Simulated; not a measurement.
# InP (F-43m) under uniaxial strain along [001], part 3 of 3

Wanted: the shifts of the zone-centre modes of InP (F-43m) with strain.

DFT LDA, scalar-relativistic, plane waves, PAW; PAW set soft_1.

So far, highest optical mode at the zone centre (no LO-TO term) (cm⁻¹): step 4 (modes at rest) 304; step 6 (strain 2 %) 303.

The database entry behind the starting cell differs from later determinations by our own check (0.1 to 0.3 % short, probably kX units), so it need not match the best structure at ambient conditions.

In doubt: the program warns that the response may not be converged on this k-mesh (step 8), which bears on the force constants and all frequencies.

### Step 7. Relaxation of a member: uniaxial strain of -2 % along [001]

The cell takes a uniaxial strain of -2 % along [001]. The strained length and the angles are held, while the rest of the cell and the atoms relax.

Contents of input.yaml:

```yaml
crystal:
  lattice:
    - [0.0, 2.9240816045, 2.8552208165]
    - [2.9240816045, 0.0, 2.8552208165]
    - [2.9240816045, 2.9240816045, 0.0]
  atoms:
    - { symbol: P, position: [0.75, 0.75, 0.75] }
    - { symbol: In, position: [0.0, 0.0, 0.0] }
  conventional_axes: [[-1, 1, 1], [1, -1, 1], [1, 1, -1]]
kpoints:
  mp_grid: { grid: [20, 20, 20] }
hamiltonian:
  xc: lda
  pseudopotentials: { kind: paw, paw: { folder: soft_1 }, xc_functional: pbe }
scf:
  occupations: { method: gaussian, width: 0.02 }
output:
  forces: true
  stress: true
  eigenvalues: true
relax:
  adjacent_minimum: "off"
  f_tol: 0.001
  max_steps: 60
  cell: { stress_tol: 0.01, fix: [c, angles] }
```

Command:

```
dft run input.yaml --threads 4 --pin off --max-ram 10240MiB --backend cpu --events-out ev --progress --plain --runs-dir out
```

Numbers of over 12 decimals in the logs are rounded to 6 here.

Output:

```text
[...]
Crystal: 2 atoms, lattice volume = 48.826 Å³
Basis set: ecut = 420 eV, 941 PW (Γ)
Bands: 13, of which v1, the nominal top of the filled ones, is band 9 counted from 1 (8 counted from 0)
Symmetry: 8 space group operations
[...]
k-points: 641 of 8000 (time reversal used)
[...]
k-point 640: bands = [... 5 lower, -2.0516, 1.2136, 4.5298, 4.5298, 8.5337, 9.0171, 16.3736, 16.6218]
--- Relaxed structure (3 steps of the walk, 3 accepted, 1 SCFs on fresh bases) ---
[...]
cell:  # Å, volume = 49.1879 Å³
    - [0, 2.934906, 2.8552208165]
    - [2.934906, 0, 2.8552208165]
    - [2.934906, 2.934906, 0]
  atoms:
    - { symbol: P, position: [0.750000, 0.750000, 0.750000] }
    - { symbol: In, position: [0, 0, 0] }
[key lines of the parts left out:]
SCF converged after 6 iterations
Free energy (F): -6183.601283 eV
Fermi energy:    7.413903 eV
P = ⅓ Tr σ = 0.3796 GPa (3.796 kbar)
```

Run time: 37 s. Hardware: 4 threads of Arm Neoverse V2, shared host; peak memory 0.77 GiB; 2.4 min of CPU time.

Step by step:

```csv
step,energy less that of the first step (eV),largest force component (eV/Å),pressure (GPa),volume (Å³)
1,0.0000,0.0000,0.93,48.83
2,-0.0006,0.0000,0.35,49.21
3,-0.0006,0.0000,0.38,49.19
4*,-0.0007,0.0000,0.38,49.19
```

Relaxation steps marked * repeat the geometry before them on a plane-wave basis chosen anew for their cell, so energy and pressure can jump there.

Forces are held to the 8 operations that the run works with; a distortion that breaks them can't arise in this run.

```csv
"conventional cell, symmetrised",before,after,change
a (Å),4.135,4.151,+0.4 %
b (Å),4.135,4.151,+0.4 %
c (Å),5.710,5.710,-0.0 %
volume (Å³/atom),24.41,24.59,+0.7 %
```

The relaxed structure:

```cif
data_structure
_symmetry_space_group_name_H-M 'P 1'
_symmetry_Int_Tables_number 1
_cell_length_a 4.0946
_cell_length_b 4.0946
_cell_length_c 4.1506
_cell_angle_alpha 59.547
_cell_angle_beta 59.547
_cell_angle_gamma 60.906
_cell_volume 49.19
loop_
_atom_site_label
_atom_site_type_symbol
_atom_site_fract_x
_atom_site_fract_y
_atom_site_fract_z
_atom_site_occupancy
P1 P 0.75000 0.75000 0.75000 1
In2 In 0.00000 0.00000 0.00000 1
```

Numbers from this step:

```yaml
pressure: 0.3796 GPa
gap_on_the_k_mesh: 0.5169 eV
volume_per_atom: 24.59 Å³
```

The forces vanish by symmetry.

### Step 8. Modes of this member: uniaxial strain of -2 % along [001]

The zone-centre modes follow for uniaxial strain of -2 % along [001], with the response to a field.

input.yaml, the sections that differ from step 7:

```yaml
crystal:
  lattice:
    - [0.0, 2.9349055854, 2.8552208165]
    - [2.9349055854, 0.0, 2.8552208165]
    - [2.9349055854, 2.9349055854, 0.0]
  atoms:
    - { symbol: P, position: [0.75, 0.75, 0.75] }
    - { symbol: In, position: [0.0, 0.0, 0.0] }
scf:
  occupations: { method: fixed }
output:
  eigenvalues: true
phonons:
  method: dfpt
  dielectric: true
  rigid_motions: translations
# kpoints, hamiltonian: as in step 7
# relax: removed
```

Output:

```text
[...]
Crystal: 2 atoms, lattice volume = 49.188 Å³
Basis set: ecut = 420 eV, 941 PW (Γ), exchange–correlation on 60×60×60 points (8 copies of the dense FFT grid, shifted against one another)
Bands: 13, of which v1, the nominal top of the filled ones, is band 9 counted from 1 (8 counted from 0)
Symmetry: 8 space group operations
k-points: 4004 of 8000 (irreducible under 1 space group operation, time reversal used)
[...]
optical modes at Γ + LO–TO along q̂ = [1.0000, 0.0000, 0.0000]:
      ω (cm⁻¹)  modes    IR ((D/Å)²/amu)
[...]
optical modes at Γ + LO–TO along q̂ = [0.0000, 1.0000, 0.0000]:
      ω (cm⁻¹)  modes    IR ((D/Å)²/amu)
[...]
306.80      1             5.8797
        340.75      1             5.8797
  optical modes at Γ + LO–TO along q̂ = [0.0000, 0.0000, 1.0000]:
      ω (cm⁻¹)  modes    IR ((D/Å)²/amu)
        306.80      2            11.7595
        334.75      1             5.3942
[key lines of the parts left out:]
SCF converged after 8 iterations
Free energy (F): -6183.601284 eV
Fermi energy:    7.155469 eV
```

Run time: 9.6 min. Hardware: 4 threads; peak memory 7.5 GiB; 37 min of CPU time.

This step gave:

```
sum-rule residual before enforcement                    : 1.23e-4 eV/Å²
miss of the charge sum rule                             : 5.91e-4 e
estimated error of the dielectric tensor                : 0.03404
estimated error of the Born charges                     : 0.01406 e
highest optical mode at the zone centre (no LO-TO term) : 306.8 cm⁻¹
lowest optical zone-centre mode                         : 303.0 cm⁻¹
mean high-frequency dielectric constant                 : 11.59
largest Born charge (third of the trace)                : -2.458 e
mean static dielectric constant                         : 14.24
top of the zone-centre spectrum with the field          : 340.8 cm⁻¹
```

Without the LO-TO term. Patterns of degenerate modes are one choice out of their space. Modes at Γ, with each element's share of the kinetic energy:

```csv
mode,frequency (cm⁻¹),symmetry,P %,In %
1,0.0,acoustic,21,79
2,0.0,acoustic,21,79
3,0.0,acoustic,21,79
4,303.0,B2,79,21
5,306.8,E,79,21
6,306.8,E,79,21
```

Transverse modes. Infrared lines, with heights relative to the strongest:

```csv
position (cm⁻¹),label,relative intensity
303,B2,46
307,E,100
```

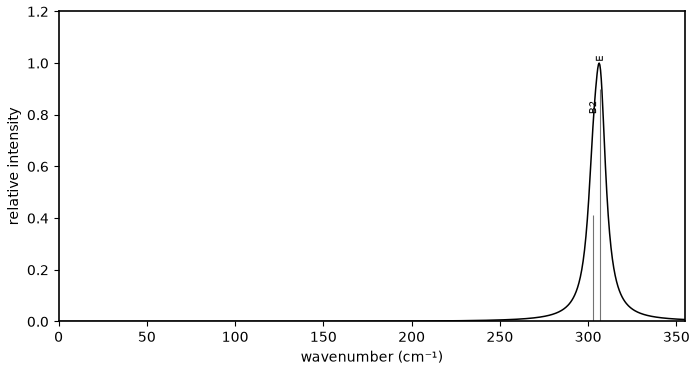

The infrared spectrum, broadened with Lorentzians of width 8 cm⁻¹; bars mark the lines.

Without the LO-TO term the lowest optical mode is real, 303 cm⁻¹, and the highest lies at 306.8 cm⁻¹.

The log warns of the k mesh: “the force constants stand on the 20×20×20 k-mesh, whose period is 11.19 times the interband length at k = (0.0000, 0.0000, 0.0000), direct gap 0.517 eV, under 14: take them and everything formed from them as unconverged”. So the frequencies of this run count as unconverged too.

### Step 9. All members side by side

The members are set side by side, also those not shown above.

Stress is positive in compression; energies are extrapolated to zero smearing, and E0 is that at rest; the axis is the direction of the strain; the edges not held and the atoms are relaxed in each cell. State of the crystal along the series:

```csv
strain (%),stress along the axis (GPa),free strain along [100] (%),free strain along [010] (%),E - E0 (meV/atom),gap on mesh (eV),ε∞ along the axis,"ε∞ across the axis, mean",ε0 along the axis,"ε0 across the axis, mean","largest Born charge in size, a third of the trace (e)","top mode with the field, highest of q along x, y and z (cm⁻¹)"
-2,1.138,0.735,0.735,1.803,0.5169,11.56,11.6,14.11,14.31,2.458,340.8
-1,0.5835,0.3635,0.3635,0.4558,0.5461,11.59,11.61,14.21,14.3,2.461,338.9
0,-2.90e-4,0,0,0,0.575,11.64,11.64,14.33,14.33,2.464,336.8
1,-0.6122,-0.3552,-0.3552,0.466,0.5366,11.72,11.71,14.48,14.39,2.469,337.5
2,-1.25,-0.703,-0.703,1.882,0.4958,11.81,11.8,14.66,14.49,2.476,338.1
```

Without the LO-TO term; optical modes are counted from below at rest and tracked from member to member by their patterns, and modes that stay within 0.3 cm⁻¹ of each other stand once; labels, where given, are those at rest; the edges not held and the atoms are relaxed in each cell. Optical modes along the series:

```csv
strain (%),"optical mode 1 T2, doublet (cm⁻¹)","optical mode 2 T2, singlet (cm⁻¹)"
-2,306.8,303
-1,305.3,303.4
0,303.6,303.6
1,301.8,303.6
2,299.9,303.4
```

Value and slope at zero strain of a cubic (a lower polynomial where under five rows exist) through the rows within 2 % of rest. Slopes at rest:

```csv
mode,frequency (cm⁻¹),shift per percent of strain (cm⁻¹),shift per GPa of compressive stress (cm⁻¹)
"optical mode 1 T2, doublet",303.6,-1.73,2.9
"optical mode 2 T2, singlet",303.6,0.09,-0.15
```

### Step 10. Outcome

```yaml
members: 5
highest_optical_mode_at_the_zone_centre_no_lo_to_term_at_rest: 303.6 cm⁻¹
young_s_modulus_along_001: 59.8 GPa
optical_mode_1_t2_doublet_shift_per_percent: -1.73 cm⁻¹
optical_mode_2_t2_singlet_shift_per_percent: 0.09 cm⁻¹
```

**Reading.** The stress changes by 0.60 GPa for each percent, a Young’s modulus of 60 GPa along [001]. For each percent the free edge responds with -0.36 %. The strain lowers the symmetry: the level at 303.6 cm⁻¹ splits, into 306.8 and 303.0 cm⁻¹ at -2 %. Within 2 % of rest optical mode 2 T2, singlet bends away from a straight line, so a single slope holds only near rest. The fastest shift in the table of slopes is -1.7 cm⁻¹ for each percent (optical mode 1 T2, doublet), or 2.9 cm⁻¹ for each GPa of compressive stress. For small strain, the measured shift of a line that Raman or infrared light can see, divided by its slope, estimates the stress, if the state of stress is of this kind. For infrared-active modes these slopes hold for the transverse lines; longitudinal ones carry the field and shift otherwise. 4 further members of the series met a limit of time or did not converge and are missing. With the field response the log warns that the k mesh is coarse for the force constants too, so the frequencies are to be taken as unconverged. These are harmonic frequencies at zero temperature: anharmonic shifts, linewidths and thermal expansion are left out. The PAW files were made for PBE; the program adapts parts of them to the functional of the run, but their partial waves stay those of PBE, an approximation that was not tested in this session. Only the zone centre was solved, so an instability at another wavevector cannot show here.

[Logs are printed without paths, hosts, clocks, repeated set-up lines and the standing remarks that a program may print on its own settings, such as how far it seeks lower states.]

[Hosts, paths, dates, database ids (printed as entryN), source tags and the programs' standing remarks are cut or masked in the printed files.]
